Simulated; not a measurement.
This input was run:

```
crystal:
  lattice:
    - [2.5319951242, 0.0, 0.0]
    - [-1.2659975621, 2.1927720998, 0.0]
    - [0.0, 0.0, 8.3817905097]
  atoms:
    - { symbol: Cu, position: [0.3333333333, 0.6666666667, 0.7465805863] }
    - { symbol: Cu, position: [0.3333333333, 0.6666666667, 0.2534194137] }
    - { symbol: Cu, position: [0.6666666667, 0.3333333333, 0.0] }
    - { symbol: Ni, position: [0.6666666667, 0.3333333333, 0.5] }
basis:
  ecutwfc: 420
kpoints:
  mp_grid: { grid: [24, 24, 6] }
  band_path:
    path:
      - [[0.0, 0.0, 0.0], [0.5, 0.0, 0.0], [0.33333333, 0.33333333, 0.0], [0.0, 0.0, 0.0], [0.0, 0.0, 0.5], [0.5, 0.0, 0.5], [0.33333333, 0.33333333, 0.5], [0.0, 0.0, 0.5]]
      - [[0.5, 0.0, 0.5], [0.5, 0.0, 0.0]]
      - [[0.33333333, 0.33333333, 0.5], [0.33333333, 0.33333333, 0.0]]
    npoints: 14
hamiltonian:
  xc: pbe
scf:
  occupations: { method: gaussian, width: 0.1 }
  n_extra_bands: 10
output:
  forces: true
  stress: true
  eigenvalues: true
  populations: true
  dos: { projected: true, de: 0.02, nscf_kmesh: { grid: [29, 29, 8] } }
  bader: true
  write_density: true
  write_potential: true
  elf: true
  volumetric_format: npy
```

Command:
```bash
dft run input.yaml --threads 1 --pin off --max-ram 2560MiB --backend cpu --events-out ev --progress --plain --runs-dir out
```

What will the band structure and density of states look like? The path is Γ–M–K–Γ–A–L–H–A|L–M|H–K.

A metal: bands cross the Fermi level along this path. The density of states at the Fermi level is about 2.2 per eV and cell (mean within 0.25 eV), or 0.55 per atom. By projected weight, the states within 0.3 eV of the Fermi level are Ni (65 %) and Cu (35 %).

The run has no spin polarisation, so a magnetic state may lie lower. The structure is an invented one, so it need not be a known or stable phase.

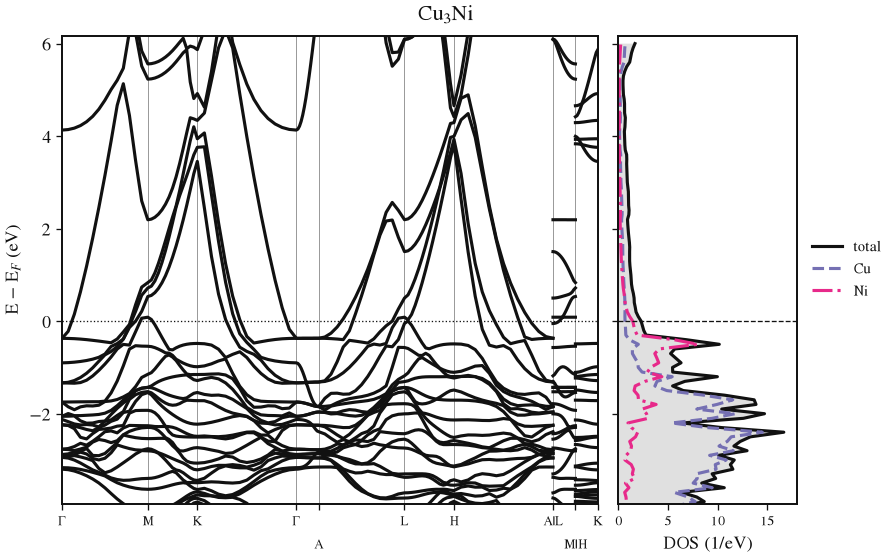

Band structure and density of states. Energies are counted from the Fermi level. The partial curves are projected on Löwdin-orthogonalised atomic shells; they sum to less than the total at higher energies, where shells without a projector contribute.

The PBE single point behind this (4 atoms in its input) took 4.6 min (wall time) on one thread of Intel Xeon at 2.5 GHz (Skylake/Cascade Lake), with a peak memory of 0.84 GiB. The host was shared, so the time is rough. The program was a development build.
